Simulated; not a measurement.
# SnO: biaxial against axial strain, part 2 of 2

Aim: for SnO, strain the cell in the xy plane and along z independently.

DFT PBE+D3(BJ), scalar-relativistic, plane waves, PAW.

### 7 At p = 0.000, q = -0.050

The input, input.yaml:

```yaml
crystal:
  lattice:
    - [3.802, 0.0, 0.0]
    - [0.0, 3.802, 0.0]
    - [0.0, 0.0, 4.5942]
  atoms:
    - { symbol: Sn, position: [0.0, 0.5, 0.2385] }
    - { symbol: Sn, position: [0.5, 0.0, 0.7615] }
    - { symbol: O, position: [0.0, 0.0, 0.0] }
    - { symbol: O, position: [0.5, 0.5, 0.0] }
basis:
  ecutwfc: 420
kpoints:
  mp_grid: { grid: [12, 12, 10] }
hamiltonian:
  xc: pbe
  dispersion: d3bj
scf:
  occupations: { method: gaussian, width: 0.15 }
output:
  forces: true
  stress: true
  eigenvalues: true
```

Standard output, cut to the lines that bear on the results:

```text
[...]
SCF converged after 6 iterations
Free energy (F): -13184.204230 eV
[...]
E sigma→0 (E₀):  -13184.203725 eV
Entropy (-TS):   -0.001009 eV (-0.252 meV/atom)
Fermi energy:    10.920907 eV
[...]
--- Forces (eV/Å), atoms counted from 1 ---
  atom   1  Sn     0.00000000     0.00000000     1.28299073
  atom   2  Sn     0.00000000     0.00000000    -1.28299073
  atom   3  O      0.00000000     0.00000000    -0.00000000
  atom   4  O      0.00000000     0.00000000     0.00000000
[...]
--- Stress (GPa, compression-positive) ---
        6.346372       0.000000       0.000000
        0.000000       6.346372       0.000000
        0.000000       0.000000       7.278251
  P = ⅓ Tr σ = 6.6570 GPa (66.570 kbar)
--- Band table (eV; the first three rows and the last of 168) ---
  k-point 0: bands = ["-11.4027", "-10.8482", "-10.8482", "-10.8230", "-10.7880", "-10.7867", "-10.7512", "-10.7096", "-10.6912", "-10.6912", "-9.8021", "-6.9422", "3.1824", "4.0412", "4.0963", "4.0963", "7.1273", "7.2461", "7.2461", "10.7328", "13.0332", "15.5150", "15.5150", "15.5454"]
[...]
```

Run time: 14 s. Hardware: 1 thread of an Arm CPU, shared host; peak memory 0.46 GiB.

### 8 At p = 0.000, q = 0.050

input.yaml, as its differences from that of step 7:

```diff
@@ -4,3 +4,3 @@
     - [0.0, 3.802, 0.0]
-    - [0.0, 0.0, 4.5942]
+    - [0.0, 0.0, 5.0778]
   atoms:
```

Standard output, cut to the lines that bear on the results:

```text
Warning: RAYON_NUM_THREADS=1 ignored (pool sized by the plan → 1); use --threads N
[...]
[... 4 set-up lines as earlier in the session ...]
[...]
Crystal: 4 atoms, lattice volume = 73.401 Å³
Basis set: ecut = 420 eV, 1441 PW (Γ), exchange–correlation on 54×54×72 points (8 copies of the dense FFT grid, shifted against one another)
Bands: 24, of which v1, the nominal top of the filled ones, is band 20 counted from 1 (19 counted from 0)
[... 1 set-up line as earlier in the session ...]
Space group: P4/nmm (ITA 129), of the structure as read, at distance tolerance 4.2e-5 Å
k-points: 168 of 1440
[...]
SCF iter   1: F=—  HF=-13184.261467 eV  |F-HF|=—  |Δ(HF+E_count)|=         —  Δρ=1.38e-3  dr2=8.78e-4  ethr=1.77e-3  ⟨swp⟩=5.6  Hψ=18183  notcnv=0
[...]
SCF iter   7: F=-13184.261299 eV  HF=-13184.261299 eV  |F-HF|=2.22e-8  |Δ(HF+E_count)|=   3.04e-7  Δρ=1.11e-5  dr2=7.51e-8  ethr=2.50e-10  ⟨swp⟩=6.4  Hψ=18722  notcnv=0
[...]
SCF converged after 7 iterations
Free energy (F): -13184.261299 eV
[...]
E sigma→0 (E₀):  -13184.260866 eV
Entropy (-TS):   -0.000867 eV (-0.217 meV/atom)
Fermi energy:    9.422113 eV
[...]
--- Forces (eV/Å), atoms counted from 1 ---
  atom   1  Sn     0.00000000     0.00000000    -0.56173389
  atom   2  Sn     0.00000000     0.00000000     0.56173389
  atom   3  O      0.00000000     0.00000000     0.00000000
  atom   4  O      0.00000000     0.00000000     0.00000000
[...]
--- Stress (GPa, compression-positive) ---
       -0.431445       0.000000       0.000000
        0.000000      -0.431445       0.000000
        0.000000       0.000000      -4.328463
  P = ⅓ Tr σ = -1.7305 GPa (-17.305 kbar)
--- Band table (eV; the first three rows and the last of 168) ---
[... band rows left out ...]
[...]
```

It took 17 s on 1 thread of an Arm CPU, shared host; peak memory 0.48 GiB.

### 9 At p = 0.050, q = -0.050

input.yaml, as its differences from that of step 8:

```diff
@@ -2,5 +2,5 @@
   lattice:
-    - [3.802, 0.0, 0.0]
-    - [0.0, 3.802, 0.0]
-    - [0.0, 0.0, 5.0778]
+    - [3.9921, 0.0, 0.0]
+    - [0.0, 3.9921, 0.0]
+    - [0.0, 0.0, 4.5942]
   atoms:
```

Standard output, cut to the lines that bear on the results:

```text
[...]
SCF converged after 6 iterations
Free energy (F): -13184.201944 eV
[...]
E sigma→0 (E₀):  -13184.201938 eV
Entropy (-TS):   -0.000014 eV (-0.003 meV/atom)
Fermi energy:    9.170653 eV
[...]
--- Forces (eV/Å), atoms counted from 1 ---
  atom   1  Sn     0.00000000     0.00000000     0.09834449
  atom   2  Sn    -0.00000000     0.00000000    -0.09834449
  atom   3  O      0.00000000     0.00000000    -0.00000000
  atom   4  O     -0.00000000     0.00000000     0.00000000
[...]
--- Stress (GPa, compression-positive) ---
       -5.376561       0.000000      -0.000000
        0.000000      -5.376561      -0.000000
       -0.000000      -0.000000       0.517305
  P = ⅓ Tr σ = -3.4119 GPa (-34.119 kbar)
--- Band table (eV; the first three rows and the last of 168) ---
  k-point 0: bands = ["-12.5873", "-12.2565", "-12.2565", "-12.2237", "-12.2217", "-12.2199", "-12.1825", "-12.1604", "-12.1502", "-12.1502", "-10.2667", "-8.1652", "2.4854", "2.8163", "3.3286", "3.3286", "6.0991", "6.0991", "6.1455", "8.7151", "11.0475", "13.6516", "13.6516", "13.9174"]
[...]
```

Wall time 16 s (1 thread of an Arm CPU, shared host); peak memory 0.46 GiB.

### 10 Point p = 0.050, q = 0.000

input.yaml, as its differences from that of step 9:

```diff
@@ -4,3 +4,3 @@
     - [0.0, 3.9921, 0.0]
-    - [0.0, 0.0, 4.5942]
+    - [0.0, 0.0, 4.836]
   atoms:
```

Standard output, cut to the lines that bear on the results:

```text
[...]
SCF converged after 7 iterations
Free energy (F): -13184.162224 eV
[...]
E sigma→0 (E₀):  -13184.162212 eV
Entropy (-TS):   -0.000024 eV (-0.006 meV/atom)
Fermi energy:    8.505905 eV
[...]
--- Forces (eV/Å), atoms counted from 1 ---
  atom   1  Sn     0.00000000     0.00000000    -0.61101848
  atom   2  Sn     0.00000000     0.00000000     0.61101848
  atom   3  O      0.00000000     0.00000000     0.00000000
  atom   4  O      0.00000000     0.00000000     0.00000000
[...]
--- Stress (GPa, compression-positive) ---
       -7.507304       0.000000       0.000000
        0.000000      -7.507304       0.000000
        0.000000       0.000000      -3.772812
  P = ⅓ Tr σ = -6.2625 GPa (-62.625 kbar)
--- Band table (eV; the first three rows and the last of 168) ---
  k-point 0: bands = ["-13.1922", "-12.9252", "-12.9252", "-12.9115", "-12.9063", "-12.8930", "-12.8605", "-12.8550", "-12.8373", "-12.8373", "-10.6612", "-8.7038", "1.6997", "2.1357", "3.0032", "3.0032", "5.5916", "5.7211", "5.7211", "8.1652", "10.2582", "12.8877", "12.8877", "12.9336"]
[...]
```

Run time: 18 s. Hardware: 1 thread of an Arm CPU, shared host; peak memory 0.48 GiB.

### 11 p = 0.050, q = 0.050

input.yaml, as its differences from that of step 10:

```diff
@@ -4,3 +4,3 @@
     - [0.0, 3.9921, 0.0]
-    - [0.0, 0.0, 4.836]
+    - [0.0, 0.0, 5.0778]
   atoms:
```

Standard output, cut to the lines that bear on the results:

```text
Warning: RAYON_NUM_THREADS=1 ignored (pool sized by the plan → 1); use --threads N
[...]
[... 4 set-up lines as earlier in the session ...]
[...]
Crystal: 4 atoms, lattice volume = 80.924 Å³
Basis set: ecut = 420 eV, 1593 PW (Γ), exchange–correlation on 54×54×72 points (8 copies of the dense FFT grid, shifted against one another)
Bands: 24, of which v1, the nominal top of the filled ones, is band 20 counted from 1 (19 counted from 0)
[... 1 set-up line as earlier in the session ...]
Space group: P4/nmm (ITA 129), of the structure as read, at distance tolerance 4.3e-5 Å
k-points: 168 of 1440
[...]
SCF iter   1: F=—  HF=-13184.023596 eV  |F-HF|=—  |Δ(HF+E_count)|=         —  Δρ=1.52e-3  dr2=1.31e-3  ethr=1.77e-3  ⟨swp⟩=5.6  Hψ=18156  notcnv=0
[...]
SCF iter   7: F=-13184.023150 eV  HF=-13184.023150 eV  |F-HF|=3.61e-9  |Δ(HF+E_count)|=   4.79e-8  Δρ=3.38e-6  dr2=7.41e-9  ethr=2.50e-10  ⟨swp⟩=6.0  Hψ=16719  notcnv=0
[...]
SCF converged after 7 iterations
Free energy (F): -13184.023150 eV
[...]
E sigma→0 (E₀):  -13184.023136 eV
Entropy (-TS):   -0.000029 eV (-0.007 meV/atom)
Fermi energy:    7.887590 eV
[...]
--- Forces (eV/Å), atoms counted from 1 ---
  atom   1  Sn     0.00000000     0.00000000    -1.33086985
  atom   2  Sn    -0.00000000     0.00000000     1.33086985
  atom   3  O      0.00000000     0.00000000    -0.00000000
  atom   4  O     -0.00000000     0.00000000     0.00000000
[...]
--- Stress (GPa, compression-positive) ---
       -8.918180       0.000000      -0.000000
        0.000000      -8.918180      -0.000000
       -0.000000      -0.000000      -7.734919
  P = ⅓ Tr σ = -8.5238 GPa (-85.238 kbar)
--- Band table (eV; the first three rows and the last of 168) ---
[... band rows left out ...]
[...]
```

It took 20 s on 1 thread of an Arm CPU, shared host; peak memory 0.5 GiB.

### 12 p = -0.050, q = -0.025

input.yaml, as its differences from that of step 11:

```diff
@@ -2,5 +2,5 @@
   lattice:
-    - [3.9921, 0.0, 0.0]
-    - [0.0, 3.9921, 0.0]
-    - [0.0, 0.0, 5.0778]
+    - [3.6119, 0.0, 0.0]
+    - [0.0, 3.6119, 0.0]
+    - [0.0, 0.0, 4.7151]
   atoms:
```

Standard output, cut to the lines that bear on the results:

```text
[...]
SCF converged after 7 iterations
Free energy (F): -13183.761336 eV
[...]
E sigma→0 (E₀):  -13183.759116 eV
Entropy (-TS):   -0.004440 eV (-1.110 meV/atom)
Fermi energy:    12.526029 eV
[...]
--- Forces (eV/Å), atoms counted from 1 ---
  atom   1  Sn     0.00000000     0.00000000     2.50002838
  atom   2  Sn    -0.00000000     0.00000000    -2.50002838
  atom   3  O      0.00000000     0.00000000     0.00000000
  atom   4  O     -0.00000000     0.00000000     0.00000000
[...]
--- Stress (GPa, compression-positive) ---
       21.556381       0.000000      -0.000000
        0.000000      21.556381      -0.000000
       -0.000000      -0.000000      14.209867
  P = ⅓ Tr σ = 19.1075 GPa (191.075 kbar)
--- Band table (eV; the first three rows and the last of 168) ---
  k-point 0: bands = ["-10.4570", "-9.7290", "-9.6941", "-9.6871", "-9.6871", "-9.5950", "-9.5852", "-9.5052", "-9.4780", "-9.4780", "-9.3428", "-5.7905", "3.4668", "4.8321", "4.8321", "4.9292", "7.9757", "8.4153", "8.4153", "12.6906", "15.0374", "16.6053", "17.2337", "17.2337"]
[...]
```

It took 14 s on 1 thread of an Arm CPU, shared host; peak memory 0.45 GiB.

### 13 All points together

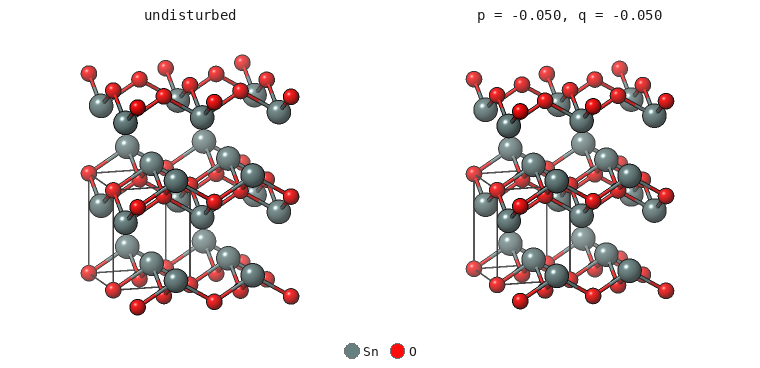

The undisturbed cell and the costliest point of the scan, at one scale, with neighbouring cells.

Energy above the undisturbed cell in meV/atom; points alike by symmetry are filled in, and a dash was not computed:

| p \ q | -0.050 | -0.025 | 0.000 | 0.025 | 0.050 |
| --- | --- | --- | --- | --- | --- |
| -0.050 | 174.1 | 133.7 | 103.9 | – | 74.4 |
| -0.025 | – | – | – | – | – |
| 0.000 | 23.0 | – | 0.0 | – | 8.7 |
| 0.025 | – | – | – | – | – |
| 0.050 | 23.5 | – | 33.5 | – | 68.2 |

Pressure in GPa:

```csv
p \ q,-0.050,-0.025,0.000,0.025,0.050
-0.050,22.9,19.1,15.6,–,9.7
-0.025,–,–,–,–,–
0.000,6.7,–,2.0,–,-1.7
0.025,–,–,–,–,–
0.050,-3.4,–,-6.3,–,-8.5
```

Gap on the mesh in eV:

| p \ q | -0.050 | -0.025 | 0.000 | 0.025 | 0.050 |
| --- | --- | --- | --- | --- | --- |
| -0.050 | 0.00 | 0.00 | 0.00 | – | 0.00 |
| -0.025 | – | – | – | – | – |
| 0.000 | 0.00 | – | 0.00 | – | 0.00 |
| 0.025 | – | – | – | – | – |
| 0.050 | 0.61 | – | 0.55 | – | 0.51 |

Where the gap reads zero, the mesh chosen for the insulator is on the coarse side.

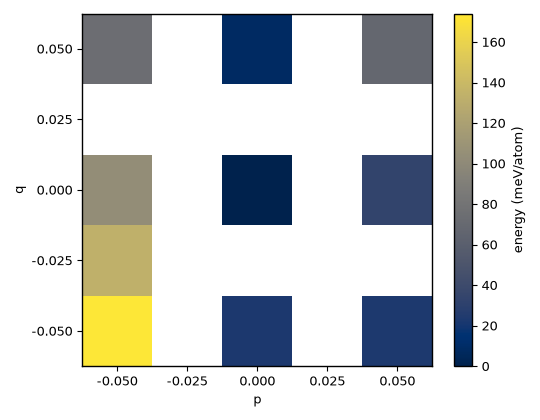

The energy map; blank cells were not computed.

### 14 Results

What follows sums up all 2 parts.

```
                         quantity                                        value
                    highest point  174.1 meV/atom at (p, q) = (-0.050, -0.050)
lowest point away from the origin               8.7 meV/atom at (0.000, 0.050)
```

In words: The undisturbed cell is the lowest computed point. At |p| = |q| = 0.050, points where p and q have the same sign cost 121.1 meV/atom on average, those of opposite sign 49.0: stretching in the plane is cheaper with a contraction along z. The gap on the mesh runs from 0.00 to 0.61 eV over the map.

Counted by bands, a gap of 0.02 to 0.06 eV stays open on the mesh in 3 runs that read as metallic: the smearing reaches across it.
